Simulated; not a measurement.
# Zone-centre vibrations of NaH

NaH, cubic, space group Fm3̄m (No. 225); a = 4.791 Å. The modes were computed with PBEsol from force constants that density-functional perturbation theory gave on 4 × 4 × 4 wavevectors (a plane-wave cutoff of 420 eV and 8 × 8 × 8 k-points), at the computed lattice constants. Each line is drawn with a width of 12 cm⁻¹, chosen for the plot; the lines are those of transverse modes, and the longitudinal ones of polar modes lie higher.

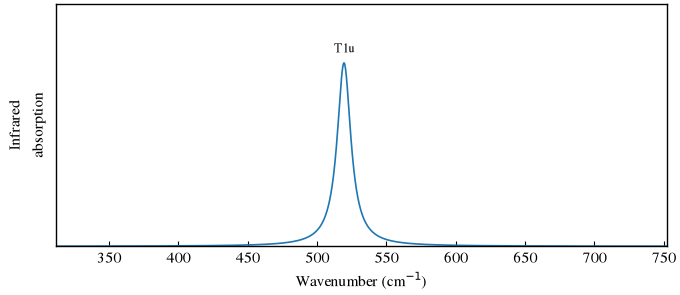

With two atoms in the primitive cell there are 3 optical modes. The two transverse ones lie at 519.4 cm⁻¹; the longitudinal one is lifted by its electric field. The vibrations raise the dielectric constant from 3.25 (electrons alone) to 9.57. By the Lyddane–Sachs–Teller relation the longitudinal partner of the single infrared mode then lies at 891 cm⁻¹.

Run time: 45 s on 2 threads of Arm Neoverse V1, shared host (DFPT phonons, PBEsol, NaH, 2 atoms, k-mesh 8×8×8, cutoff 420 eV, q-mesh 4×4×4).
